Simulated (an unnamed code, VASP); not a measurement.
# CeSi2Pd2 in two plane-wave programs

Aim: how closely do two programs agree when they are given the same cell, functional and k mesh?

Program: the unnamed code. Level of theory: plane waves, with VASP 6.6.1 beside it; single point at PBE, single point at r2SCAN and single point at PBEsol, DFT+U. Results are calculated unless marked as measured.

In doubt: too few empty bands were carried, so the values of those runs are not to be relied on; a part-filled 4f shell, where there is one, can sit in one of many states, so energies may not be the lowest and differences between runs may mislead; derivatives with an open 4f shell can jump between states, which bears on forces and vibrations.

## (1) Starting point

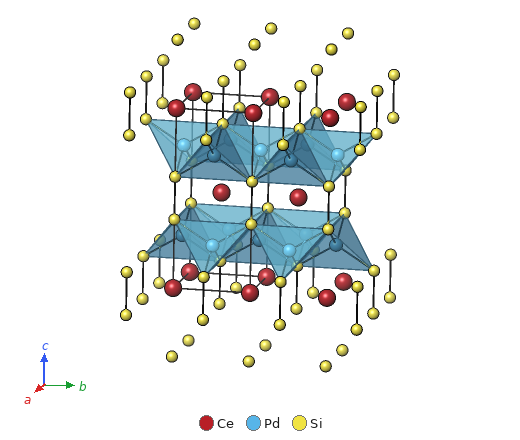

Start, viewed slightly off an axis; cerium red, palladium blue, silicon yellow. 1×2×1 cells are drawn. This picture shows the conventional cell, with its axes. Some periodic images of atoms are drawn too.

## (2) the unnamed code: single point, PBE

The unnamed code runs on its default PAW (the set named soft_2) files.

With cell and atoms fixed, the geometry can't cause a difference; cores, projectors, grids and the points listed under the comparison can.

input.yaml reads:

```yaml
crystal:
  lattice:
    - [-2.1178150268, 2.1178150268, 4.9530901522]
    - [2.1178150268, -2.1178150268, 4.9530901522]
    - [2.1178150268, 2.1178150268, -4.9530901522]
  atoms:
    - { symbol: Ce, position: [0.0, 0.0, 0.0], spin: 1.0 }
    - { symbol: Pd, position: [0.75, 0.25, 0.5] }
    - { symbol: Pd, position: [0.25, 0.75, 0.5] }
    - { symbol: Si, position: [0.38090207, 0.38090207, 0.0] }
    - { symbol: Si, position: [0.61909793, 0.61909793, 0.0] }
hamiltonian:
  xc: pbe
  pseudopotentials: { kind: paw }
magnetization:
  spin_polarized: true
kpoints:
  mp_grid: { grid: [10, 10, 10] }
scf:
  occupations: { method: methfessel_paxton, width: 0.15 }
  n_extra_bands: 7
output:
  forces: true
  stress: true
  eigenvalues: true
```

Run with:

```sh
dft run input.yaml --threads 2 --pin off --max-ram 4608MiB --backend cpu --events-out ev --progress --plain --runs-dir out
```

Numbers of over 12 decimals in the logs are rounded to 6 here.

The program printed:

```text
scf.n_extra_bands = 7 over 28 filled bands (N_el = 56.0): the run solves 35 bands
Engine: dft, aarch64-unknown-linux-gnu
Pseudopotentials: kind: paw
Pseudopotential: Ce, paw, valence charge 12, recommended cutoff 420 eV (normal), Ce.paw
Pseudopotential: Pd, paw, valence charge 18, recommended cutoff 420 eV (normal), Pd.paw
Pseudopotential: Si, paw, valence charge 4, recommended cutoff 420 eV (normal), Si.paw
Functional definition: PBE
  parameter kappa = 0.804
  parameter beta = 0.066725
  exchange = pbe_x(kappa = kappa, mu = beta*pi^2/3)
  correlation = pbe_c(beta = beta)
Crystal: 5 atoms, lattice volume = 88.861 Å³
Basis set: ecut = 420 eV, 1713 PW (Γ), exchange–correlation on 80×80×80 points (8 copies of the dense FFT grid, shifted against one another)
Bands: 35, of which v1, the nominal top of the filled ones, is band 28 counted from 1 (27 counted from 0)
Symmetry: 16 space group operations
Space group: I4/mmm (ITA 139), of the structure as read, at distance tolerance 4.5e-5 Å
Magnetic group: BNS 139.531 (UNI 1191), of the structure as read, at distance tolerance 4.5e-5 Å
k-points: 102 of 1000
Non-local potential: Ce, projectors of the file, l = 0: 3, l = 1: 2, l = 2: 2, l = 3: 3
Non-local potential: Pd, projectors of the file, l = 0: 2, l = 1: 2, l = 2: 2, l = 3: 1
Non-local potential: Si, projectors of the file, l = 0: 2, l = 1: 2, l = 2: 2
PAW form: soft (Blöchl's): semilocal exchange-correlation on the pseudo side does not see the compensation charge
PAW one-centre angular grid: Ce, 590 points (default); XC on 64 Gauss nodes
PAW one-centre angular grid: Pd, 590 points (default); XC on 64 Gauss nodes
PAW one-centre angular grid: Si, 110 points (default); XC on 64 Gauss nodes
Initial density: superposition of atomic densities (chi_scale 0.1, normalization cell, long waves kept (reshape's long-wave potential 0.00 eV rms))
Starting moments: Σ|m| = 1 μB on 1 of 5 sites
Initial wavefunctions: pseudopotential atomic-orbital guess
Functional: x = pbe(κ = 0.804, μ = 0.219515), c = pbe(β = 0.066725)
SCF iter   1: F=—  HF=-21813.223447 eV  |F-HF|=—  |Δ(HF+E_count)|=         —  Δρ=1.46e-1 (↑1.46e-1 ↓1.46e-1)  dr2=1.21e2  dr2_m=3.42e-1  M=0.193 μB ∫|m|=0.364 μB  β_m=0.30  ethr=3.10e-3  ⟨swp⟩=5.0  Hψ=26778  notcnv=0
Mixer restart at iter 1: flushing history
preconditioner: auto → Kerker (q_TF=auto, 2.526 Å⁻¹)  [metal: Δε(μ)=0.004 eV  Ē_g=7.274 eV  σ=0.150 eV  W_gap=0.01  n_scr=30 (ndim 8)  ℏωp=24.3 eV  f_vac=0.001  D(μ)=3.32/eV (n_scr^D=32)]
spin=Collinear: Kerker preconditioning applied to the charge; magnetization (m = ρ↑ − ρ↓) channel mixes plain (no charge-response kernel on spin).
SCF iter   2: F=—  HF=-21798.377061 eV  |F-HF|=—  |Δ(HF+E_count)|=    1.48e1  Δρ=4.88e-2 (↑4.08e-2 ↓4.88e-2)  dr2=6.25e0  dr2_m=1.24e-1  M=0.434 μB ∫|m|=0.463 μB  β_m=0.33  ethr=3.10e-3  ⟨swp⟩=3.9  Hψ=20123  notcnv=0  defer=23
SCF iter   3: F=—  HF=-21797.707281 eV  |F-HF|=—  |Δ(HF+E_count)|=   6.70e-1  Δρ=2.87e-2 (↑2.63e-2 ↓2.87e-2)  dr2=1.66e0  dr2_m=5.55e-2  M=0.358 μB ∫|m|=0.377 μB  β_m=0.58  ethr=3.10e-3  ⟨swp⟩=3.7  Hψ=15421  notcnv=0  defer=7
SCF iter   4: F=—  HF=-21797.346630 eV  |F-HF|=—  |Δ(HF+E_count)|=   3.61e-1  Δρ=9.16e-3 (↑9.16e-3 ↓4.42e-3)  dr2=7.80e-2  dr2_m=2.51e-2  M=0.362 μB ∫|m|=0.450 μB  β_m=0.60  ethr=2.97e-3  ⟨swp⟩=4.1  Hψ=20394  notcnv=1  defer=4
SCF iter   5: F=—  HF=-21797.391496 eV  |F-HF|=—  |Δ(HF+E_count)|=   4.49e-2  Δρ=4.14e-3 (↑4.14e-3 ↓2.46e-3)  dr2=4.52e-2  dr2_m=2.72e-3  M=0.348 μB ∫|m|=0.450 μB  β_m=0.80  ethr=1.39e-4  ⟨swp⟩=2.5  Hψ=15196  notcnv=1
SCF iter   6: F=—  HF=-21797.443364 eV  |F-HF|=—  |Δ(HF+E_count)|=   5.19e-2  Δρ=2.03e-3 (↑2.03e-3 ↓1.48e-3)  dr2=1.14e-2  dr2_m=1.63e-3  M=0.440 μB ∫|m|=0.504 μB  β_m=0.76  ethr=8.07e-5  ⟨swp⟩=2.7  Hψ=13877  notcnv=0
SCF iter   7: F=—  HF=-21797.447112 eV  |F-HF|=—  |Δ(HF+E_count)|=   3.75e-3  Δρ=1.97e-3 (↑1.97e-3 ↓1.64e-3)  dr2=4.20e-3  dr2_m=2.27e-3  M=0.493 μB ∫|m|=0.540 μB  β_m=0.88  ethr=2.04e-5  ⟨swp⟩=2.3  Hψ=13531  notcnv=0
SCF iter   8: F=—  HF=-21797.447656 eV  |F-HF|=—  |Δ(HF+E_count)|=   5.45e-4  Δρ=9.52e-4 (↑5.62e-4 ↓9.52e-4)  dr2=2.50e-4  dr2_m=4.52e-4  M=0.565 μB ∫|m|=0.600 μB  β_m=0.94  ethr=7.50e-6  ⟨swp⟩=2.8  Hψ=13463  notcnv=0
SCF iter   9: F=—  HF=-21797.448040 eV  |F-HF|=—  |Δ(HF+E_count)|=   3.83e-4  Δρ=4.41e-4 (↑4.21e-4 ↓4.41e-4)  dr2=7.96e-5  dr2_m=1.44e-4  M=0.560 μB ∫|m|=0.600 μB  β_m=0.93  ethr=4.46e-7  ⟨swp⟩=2.8  Hψ=13197  notcnv=0
[...]
iteration 10: the input's own smearing fills from here on; a Gaussian of 0.15 eV has filled iterations ahead of it
[...]
SCF iter  14: F=—  HF=-21797.416248 eV  |F-HF|=—  |Δ(HF+E_count)|=   1.77e-4  S|Δr|=    0.00e0  Δρ=1.01e-3 (↑1.01e-3 ↓1.35e-4)  dr2=1.31e-3  dr2_m=1.88e-4  M=0.547 μB ∫|m|=0.602 μB  β_m=0.52  ethr=1.42e-7  ⟨swp⟩=2.4  Hψ=11809  notcnv=0  defer=1  recentre
SCF iter  15: F=—  HF=-21797.416190 eV  |F-HF|=—  |Δ(HF+E_count)|=   5.85e-5  S|Δr|=    0.00e0  Δρ=1.03e-4 (↑1.03e-4 ↓3.65e-5)  dr2=5.83e-6  dr2_m=3.70e-6  M=0.539 μB ∫|m|=0.593 μB  β_m=0.76  ethr=1.42e-7  ⟨swp⟩=2.2  Hψ=11596  notcnv=0
SCF iter  16: F=—  HF=-21797.416729 eV  |F-HF|=—  |Δ(HF+E_count)|=   5.39e-4  S|Δr|=    0.00e0  Δρ=8.50e-5 (↑8.50e-5 ↓2.07e-5)  dr2=1.11e-5  dr2_m=1.17e-6  M=0.538 μB ∫|m|=0.592 μB  β_m=0.71  ethr=1.04e-8  ⟨swp⟩=2.3  Hψ=12494  notcnv=0
SCF iter  17: F=—  HF=-21797.416728 eV  |F-HF|=—  |Δ(HF+E_count)|=   4.73e-7  S|Δr|=    0.00e0  Δρ=9.15e-6 (↑9.15e-6 ↓5.04e-6)  dr2=1.98e-7  dr2_m=1.12e-8  M=0.539 μB ∫|m|=0.593 μB  β_m=0.85  ethr=1.04e-8  ⟨swp⟩=1.4  Hψ=7303  notcnv=0
SCF iter  18: F=—  HF=-21797.416728 eV  |F-HF|=—  |Δ(HF+E_count)|=   1.08e-8  S|Δr|=    0.00e0  Δρ=1.36e-5 (↑1.36e-5 ↓1.38e-6)  dr2=1.99e-7  dr2_m=3.86e-8  M=0.539 μB ∫|m|=0.593 μB  β_m=0.85  ethr=1.79e-10  ⟨swp⟩=5.5  Hψ=28972  notcnv=0
iter 19 did not close the SCF: its close was put off for a magnetic moment that had not settled (scf_convergence_deferred on its scf_iter line)
SCF iter  19: F=-21797.416728 eV  HF=-21797.416728 eV  |F-HF|=4.34e-8  |Δ(HF+E_count)|=   5.85e-9  S|Δr|=    0.00e0  Δρ=6.89e-6 (↑6.89e-6 ↓1.08e-6)  dr2=4.56e-8  dr2_m=1.20e-8  M=0.539 μB ∫|m|=0.593 μB  β_m=0.93  ethr=1.79e-10  ⟨swp⟩=3.0  Hψ=23324  notcnv=0
iter 20 did not close the SCF: its close was put off for a magnetic moment that had not settled (scf_convergence_deferred on its scf_iter line)
SCF iter  20: F=-21797.416728 eV  HF=-21797.416728 eV  |F-HF|=5.51e-9  |Δ(HF+E_count)|=  6.48e-10  S|Δr|=    0.00e0  Δρ=2.61e-6 (↑2.61e-6 ↓4.41e-7)  dr2=5.91e-9  dr2_m=1.83e-9  M=0.539 μB ∫|m|=0.593 μB  β_m=0.96  ethr=8.14e-11  ⟨swp⟩=2.0  Hψ=19177  notcnv=0
SCF iter  21: F=-21797.416728 eV  HF=-21797.416728 eV  |F-HF|=1.54e-9  |Δ(HF+E_count)|=  2.55e-11  S|Δr|=    0.00e0  Δρ=1.10e-6 (↑1.10e-6 ↓1.55e-7)  dr2=1.62e-9  dr2_m=2.40e-10  M=0.539 μB ∫|m|=0.593 μB  ethr=1.05e-11  ⟨swp⟩=2.0  Hψ=19129  notcnv=0
SCF 1 converged in 21 iterations: F = -21797.416728 eV  dr2 = 1.62e-9
  greatest PAW one-centre occupation: 0.999 electrons in one spin orbital (limit 2), on the Pd atom at site 2 (counted from 0), in its partial waves of l = 0
WARN: the highest band holds -5.839e-3 of 1 at k-index 70 (spin ↑), k = (0.2000, 0.2000, 0.3000), in size over the threshold 1e-3 (by scf.eigensolver.empty_state_threshold) — raise scf.n_extra_bands (try 41 bands in all)
the search or the solves at the SCF's close seem to have found levels that the self-consistency loop had missed (the run counts 1). By its estimate they hold under 1e-12 electrons; where the run keeps them, the occupations were computed again with them
this state was not tested for a lower state beside it, because cold or Methfessel-Paxton smearing, or corrected tetrahedra, fill the levels in a way that the test cannot read (fill_not_monotonic; see scf.lower_state_search)
SCF converged after 21 iterations
Magnetization: 0.5390 μB (28.2695 up, 27.7305 down)
Absolute magnetization: 0.5934 μB (∫|ρ↑−ρ↓|, with the PAW one-centre terms)
Spin contamination: 0.0368 ħ² per cell (⟨S²⟩ above its minimum at these occupations)
Per-site moments (μB) at R_I (Å): [(0.520426, 1.327854), (-0.00865101, 1.024353), (-0.00865101, 1.024353), (-0.00263758, 0.973340), (-0.00263758, 0.973340)]
Free energy (F): -21797.416728 eV
Harris-Foulkes:  -21797.416728 eV  (|F-HF|=1.54e-9)
Internal energy: -21797.436291 eV  (E = F + TS)
E sigma→0 (E₀):  -21797.421619 eV
Entropy (-TS):   0.019563 eV (3.913 meV/atom)
Fermi energy:    14.788598 eV
--- Per-component energies (eV) ---
  E_band       = -410.870397
  E_kinetic    = 1485.777392
  E_local      = -5821.379937  (includes V_loc(G=0)·N_el)
  E_nonlocal   = 434.852266
  E_hartree    = 2443.380657
  E_xc         = -676.193084
  E_vxc        = -771.513511  (∫ρ·V_xc dr)
  E_paw        = -14001.624688  (= ΣΔE_a)
  E_vpaw       = -625.369457  (= ΣTr[D̂ρ^β])
  E_aug_tail   = 0.000430  (compensation charges beyond the density's cutoff)
  E_ewald      = -5662.249327
  E_smearing   = 0.019563  (= −TS)
  E_closure    = -0.000000  (closes the sum)
  Σ components = -21797.416728   (vs F -21797.416728, Δ=0.00e0)
--- Forces (eV/Å), atoms counted from 1 ---
  atom   1  Ce    -0.00000000     0.00000000    -0.00000000
  atom   2  Pd     0.00000000    -0.00000000     0.00000000
  atom   3  Pd     0.00000000     0.00000000     0.00000000
  atom   4  Si     0.00000000    -0.00000000     0.11068526
  atom   5  Si     0.00000000     0.00000000    -0.11068526
  max |Σ_I F_I| component: 2.08e-17 eV/Å
--- Stress (GPa, compression-positive) ---
       -0.310134      -0.000000       0.000000
       -0.000000      -0.310134      -0.000000
       -0.000000       0.000000       0.924391
  P = ⅓ Tr σ = 0.1014 GPa (1.014 kbar)
--- Band table (eV; the first three rows and the last of 204) ---
  k-point 0 ↑: bands = [... 24 lower, 13.4380, 13.5293, 13.5293, 14.2015, 14.5895, 14.5895, 14.9102, 15.1329, ... 3 higher]
  k-point 1 ↑: bands = [... 24 lower, 12.5920, 13.7782, 14.0252, 14.0676, 14.5491, 14.7244, 14.9365, 15.1364, ... 3 higher]
  k-point 2 ↑: bands = [... 24 lower, 12.5764, 13.9373, 14.1269, 14.2142, 14.4835, 14.8574, 14.9690, 15.1288, ... 3 higher]
  k-point 101 ↓: bands = [... 24 lower, 13.8958, 13.8958, 15.1970, 15.3119, 15.3119, 15.3311, 15.3448, 15.3776, ... 3 higher]
```

Wall time 60 s (2 threads of Arm Neoverse V2, shared host); peak memory 0.77 GiB.

The column dr2 measures how far the density is from self-consistency, as an energy; F and HF (Harris–Foulkes) agree once it is small.

The run ends at a pressure of 0.10 GPa, with forces up to 0.11 eV/Å.

(Continued in part 2 of 3.)

[Lines on the potential files, build, host, timing and source positions are cut from VASP's logs without a mark.]

[Logs are printed without paths, hosts, clocks, repeated set-up lines and the standing remarks that a program may print on its own settings, such as how far it seeks lower states.]

[Hosts, paths, dates, database ids (printed as entryN), source tags and the programs' standing remarks are cut or masked in the printed files.]
